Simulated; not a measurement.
## AlN: single-point calculation (part 1 of 2)

AlN (F-43m, 54 atoms in the cell), computed with DFT PBE, scalar-relativistic, plane waves, PAW, no spin polarisation.

The structure derives from a Materials Project entry.

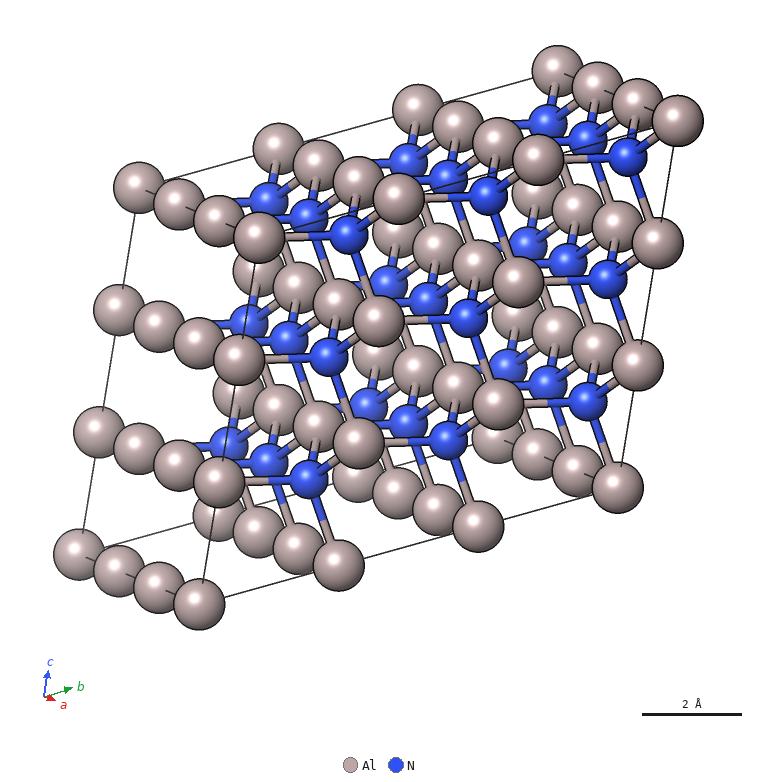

Figure 1. The structure (ball-and-stick view of the cell of the calculation, seen slightly off an axis). An atom can appear more than once, as a periodic image. Near neighbours in the periodic cell (some may lie outside the picture): Al has 4 N at 1.89 Å; N has 4 Al at 1.89 Å.

### The input
```yaml
crystal:
  lattice:
    - [0.0, 6.551981, 6.551981]
    - [6.551981, 0.0, 6.551981]
    - [6.551981, 6.551981, 0.0]
  atoms:
    - { symbol: Al, position: [0.0, 0.0, 0.0] }
    - { symbol: Al, position: [0.0, 0.0, 0.333333] }
    - { symbol: Al, position: [0.0, 0.0, 0.666667] }
    - { symbol: Al, position: [0.0, 0.333333, 0.0] }
    - { symbol: Al, position: [0.0, 0.333333, 0.333333] }
    - { symbol: Al, position: [0.0, 0.333333, 0.666667] }
    - { symbol: Al, position: [0.0, 0.666667, 0.0] }
    - { symbol: Al, position: [0.0, 0.666667, 0.333333] }
    - { symbol: Al, position: [0.0, 0.666667, 0.666667] }
    - { symbol: Al, position: [0.333333, 0.0, 0.0] }
    - { symbol: Al, position: [0.333333, 0.0, 0.333333] }
    - { symbol: Al, position: [0.333333, 0.0, 0.666667] }
    - { symbol: Al, position: [0.333333, 0.333333, 0.0] }
    - { symbol: Al, position: [0.333333, 0.333333, 0.333333] }
    - { symbol: Al, position: [0.333333, 0.333333, 0.666667] }
    - { symbol: Al, position: [0.333333, 0.666667, 0.0] }
    - { symbol: Al, position: [0.333333, 0.666667, 0.333333] }
    - { symbol: Al, position: [0.333333, 0.666667, 0.666667] }
    - { symbol: Al, position: [0.666667, 0.0, 0.0] }
    - { symbol: Al, position: [0.666667, 0.0, 0.333333] }
    - { symbol: Al, position: [0.666667, 0.0, 0.666667] }
    - { symbol: Al, position: [0.666667, 0.333333, 0.0] }
    - { symbol: Al, position: [0.666667, 0.333333, 0.333333] }
    - { symbol: Al, position: [0.666667, 0.333333, 0.666667] }
    - { symbol: Al, position: [0.666667, 0.666667, 0.0] }
    - { symbol: Al, position: [0.666667, 0.666667, 0.333333] }
    - { symbol: Al, position: [0.666667, 0.666667, 0.666667] }
    - { symbol: "N", position: [0.25, 0.25, 0.25] }
    - { symbol: "N", position: [0.25, 0.25, 0.583333] }
    - { symbol: "N", position: [0.25, 0.25, 0.916667] }
    - { symbol: "N", position: [0.25, 0.583333, 0.25] }
    - { symbol: "N", position: [0.25, 0.583333, 0.583333] }
    - { symbol: "N", position: [0.25, 0.583333, 0.916667] }
    - { symbol: "N", position: [0.25, 0.916667, 0.25] }
    - { symbol: "N", position: [0.25, 0.916667, 0.583333] }
    - { symbol: "N", position: [0.25, 0.916667, 0.916667] }
    - { symbol: "N", position: [0.583333, 0.25, 0.25] }
    - { symbol: "N", position: [0.583333, 0.25, 0.583333] }
    - { symbol: "N", position: [0.583333, 0.25, 0.916667] }
    - { symbol: "N", position: [0.583333, 0.583333, 0.25] }
    - { symbol: "N", position: [0.583333, 0.583333, 0.583333] }
    - { symbol: "N", position: [0.583333, 0.583333, 0.916667] }
    - { symbol: "N", position: [0.583333, 0.916667, 0.25] }
    - { symbol: "N", position: [0.583333, 0.916667, 0.583333] }
    - { symbol: "N", position: [0.583333, 0.916667, 0.916667] }
    - { symbol: "N", position: [0.916667, 0.25, 0.25] }
    - { symbol: "N", position: [0.916667, 0.25, 0.583333] }
    - { symbol: "N", position: [0.916667, 0.25, 0.916667] }
    - { symbol: "N", position: [0.916667, 0.583333, 0.25] }
    - { symbol: "N", position: [0.916667, 0.583333, 0.583333] }
    - { symbol: "N", position: [0.916667, 0.583333, 0.916667] }
    - { symbol: "N", position: [0.916667, 0.916667, 0.25] }
    - { symbol: "N", position: [0.916667, 0.916667, 0.583333] }
    - { symbol: "N", position: [0.916667, 0.916667, 0.916667] }
basis:
  ecutwfc: 420
  fft_grid_basis: typed
kpoints:
  mp_grid: { grid: [2, 2, 2] }
hamiltonian:
  xc: pbe
  pseudopotentials: { kind: paw }
scf:
  occupations: { method: gaussian, width: 0.05 }
output:
  forces: true
  stress: false
  eigenvalues: true
  bader: false
  write_density: true
  volumetric_format: npy
```

Hardware: 4 threads of Arm Neoverse V1, 24 GiB of memory available, shared host.

Launch command:
```bash
dft run input.yaml --threads 4 --pin off --max-ram 10240MiB --backend cpu --events-out ev --progress --plain --runs-dir out
```

### Log
```
Warning: the atoms were moved onto the symmetric positions of the space group found under crystal.symmetry.tolerance 1.0e-5 (fractional; no operation is sought that the atoms, as they stand in a round, miss by more than twice it, and no atom is moved by as much as it), and the run uses the moved positions. Before a round's move an operation carried an atom to 1.51e-5 Å from where it should land, the largest such distance. Atom 13 (counting from 0) moved farthest, by 7.57e-6 Å; the longest move in fractions of the cell, of whichever atom, is 0.05 of the tolerance, in 1 round. To run the atoms as typed, lower crystal.symmetry.tolerance until the operations that they miss are no longer found, or set crystal.symmetry.detect: false (a key that needs symmetry detection or time reversal refuses this as the deck is read). The positions used, in the order of the run's atom list: position: [0.0, 0.0, 0.0]; position: [0.0, 0.0, 0.3333333333333333]; position: [0.0, 0.0, 0.6666666666666666]; position: [0.0, 0.3333333333333333, 0.0]; position: [0.0, 0.3333333333333333, 0.3333333333333333]; position: [0.0, 0.3333333333333333, 0.6666666666666666]; position: [0.0, 0.6666666666666666, 0.0]; position: [0.0, 0.6666666666666666, 0.3333333333333333]; position: [0.0, 0.6666666666666666, 0.6666666666666666]; position: [0.3333333333333333, 0.0, 0.0]; position: [0.3333333333333333, 0.0, 0.3333333333333333]; position: [0.3333333333333333, 0.0, 0.6666666666666666]; position: [0.3333333333333333, 0.3333333333333333, 0.0]; position: [0.3333333333333333, 0.3333333333333333, 0.3333333333333333]; position: [0.3333333333333333, 0.3333333333333333, 0.6666666666666666]; position: [0.3333333333333333, 0.6666666666666666, 0.0]; position: [0.3333333333333333, 0.6666666666666666, 0.3333333333333333]; position: [0.3333333333333333, 0.6666666666666666, 0.6666666666666666]; position: [0.6666666666666666, 0.0, 0.0]; position: [0.6666666666666666, 0.0, 0.3333333333333333]; position: [0.6666666666666666, 0.0, 0.6666666666666666]; position: [0.6666666666666666, 0.3333333333333333, 0.0]; position: [0.6666666666666666, 0.3333333333333333, 0.3333333333333333]; position: [0.6666666666666666, 0.3333333333333333, 0.6666666666666666]; position: [0.6666666666666666, 0.6666666666666666, 0.0]; position: [0.6666666666666666, 0.6666666666666666, 0.3333333333333333]; position: [0.6666666666666666, 0.6666666666666666, 0.6666666666666666]; position: [0.25, 0.25, 0.25]; position: [0.25, 0.25, 0.5833333333333333]; position: [0.25, 0.25, 0.9166666666666666]; position: [0.25, 0.5833333333333333, 0.25]; position: [0.25, 0.5833333333333333, 0.5833333333333333]; position: [0.25, 0.5833333333333333, 0.9166666666666666]; position: [0.25, 0.9166666666666666, 0.25]; position: [0.25, 0.9166666666666666, 0.5833333333333333]; position: [0.25, 0.9166666666666666, 0.9166666666666666]; position: [0.5833333333333333, 0.25, 0.25]; position: [0.5833333333333333, 0.25, 0.5833333333333333]; position: [0.5833333333333333, 0.25, 0.9166666666666666]; position: [0.5833333333333333, 0.5833333333333333, 0.25]; position: [0.5833333333333333, 0.5833333333333333, 0.5833333333333333]; position: [0.5833333333333333, 0.5833333333333333, 0.9166666666666666]; position: [0.5833333333333333, 0.9166666666666666, 0.25]; position: [0.5833333333333333, 0.9166666666666666, 0.5833333333333333]; position: [0.5833333333333333, 0.9166666666666666, 0.9166666666666666]; position: [0.9166666666666666, 0.25, 0.25]; position: [0.9166666666666666, 0.25, 0.5833333333333333]; position: [0.9166666666666666, 0.25, 0.9166666666666666]; position: [0.9166666666666666, 0.5833333333333333, 0.25]; position: [0.9166666666666666, 0.5833333333333333, 0.5833333333333333]; position: [0.9166666666666666, 0.5833333333333333, 0.9166666666666666]; position: [0.9166666666666666, 0.9166666666666666, 0.25]; position: [0.9166666666666666, 0.9166666666666666, 0.5833333333333333]; position: [0.9166666666666666, 0.9166666666666666, 0.9166666666666666];
Engine: dft, aarch64-unknown-linux-gnu
Pseudopotentials: kind: paw
Pseudopotential: Al, paw, valence charge 3, recommended cutoff 420 eV (normal), Al.paw
Pseudopotential: N, paw, valence charge 5, recommended cutoff 420 eV (normal), N.paw
Functional definition: PBE
  parameter kappa = 0.804
  parameter beta = 0.06672455060314922
  exchange = pbe_x(kappa = kappa, mu = beta*pi^2/3)
  correlation = pbe_c(beta = beta)
Crystal: 54 atoms, lattice volume = 562.533 Å³
Basis set: ecut = 420 eV, 10969 PW (Γ), exchange–correlation on 128×128×128 points (8 copies of the dense FFT grid, shifted against one another)
Bands: 162, of which v1, the nominal top of the filled ones, is band 108 counted from 1 (107 counted from 0)
Symmetry: 648 space group operations
Space group: F-43m (ITA 216), of the structure as read, at distance tolerance 8.3e-5 Å
k-points: 3 of 8
Non-local potential: Al, projectors of the file, l = 0: 2, l = 1: 2, l = 2: 1
Non-local potential: N, projectors of the file, l = 0: 2, l = 1: 2, l = 2: 1
PAW form: soft (Blöchl's): semilocal exchange-correlation on the pseudo side does not see the compensation charge
PAW one-centre angular grid: Al, 110 points (default); XC on 64 Gauss nodes
PAW one-centre angular grid: N, 110 points (default); XC on 64 Gauss nodes
Initial density: superposition of atomic densities (neutral atoms: chi_scale 0, normalization atom), corrected by the library's trained network
Initial wavefunctions: pseudopotential atomic-orbital guess
Functional: x = pbe(κ = 0.804, μ = 0.2195149727645171), c = pbe(β = 0.06672455060314922)
SCF iter   1: F=—  HF=-24953.442007 eV  |F-HF|=—  |Δ(HF+E_count)|=         —  Δρ=7.39e-4  dr2=9.72e-4  ethr=1.77e-3  ⟨swp⟩=5.0  Hψ=1990  notcnv=0  defer=85
preconditioner: auto → Resta (q_TF=auto, 2.326 Å⁻¹)  ε∞=4.0  [insulator: Δε(μ)=3.327 eV  Ē_g=13.243 eV  σ=0.050 eV  W_gap=1.00  n_scr=112 (ndim 8)  ℏωp=23.0 eV  f_vac=0.000  D(μ)=0.00/eV (n_scr^D=0)  ε∞_Penn≈4.0]
SCF iter   2: F=—  HF=-24953.442731 eV  |F-HF|=—  |Δ(HF+E_count)|=   7.24e-4  Δρ=3.60e-4  dr2=2.42e-4  ethr=4.50e-7  ⟨swp⟩=2.0  Hψ=892  notcnv=0  defer=112
SCF iter   3: F=—  HF=-24953.443625 eV  |F-HF|=—  |Δ(HF+E_count)|=   8.94e-4  Δρ=1.41e-4  dr2=4.71e-5  ethr=1.12e-7  ⟨swp⟩=2.0  Hψ=594  notcnv=0  defer=10
automatic band count: iteration 3 solves 125 bands in place of 162: the levels show a gap, and the empty bands left out lie too high to hold charge; the band table lists the bands solved (type scf.n_extra_bands for more)
SCF iter   4: F=—  HF=-24953.444188 eV  |F-HF|=—  |Δ(HF+E_count)|=   5.64e-4  Δρ=2.06e-5  dr2=1.68e-6  ethr=2.18e-8  ⟨swp⟩=2.0  Hψ=631  notcnv=0  defer=10
SCF iter   5: F=—  HF=-24953.444190 eV  |F-HF|=—  |Δ(HF+E_count)|=   1.59e-6  Δρ=7.36e-6  dr2=2.33e-7  ethr=7.80e-10  ⟨swp⟩=2.0  Hψ=665  notcnv=0  defer=10
SCF iter   6: F=-24953.444190 eV  HF=-24953.444190 eV  |F-HF|=8.92e-9  |Δ(HF+E_count)|=   5.88e-8  Δρ=2.32e-6  dr2=1.89e-8  ethr=4.63e-11  ⟨swp⟩=7.7  Hψ=1372  notcnv=0
SCF 1 converged in 6 iterations: F = -24953.444190 eV  dr2 = 1.89e-8
  greatest PAW one-centre occupation: 0.788 electrons in one spin orbital (limit 2), on the N atom at site 53 (counted from 0), in its partial waves of l = 0
```

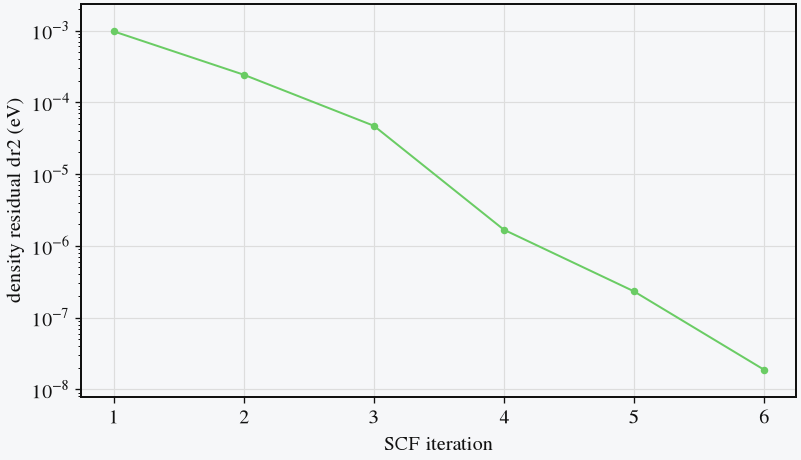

Figure 2. Convergence of the self-consistent field: density residual dr2 against the SCF iteration. The residual falls at every step.

The run behind this (54 atoms in its input) took 7.2 s of wall time on 4 threads of Arm Neoverse V1. The machine was shared, so the time is rough. The program was a development build.
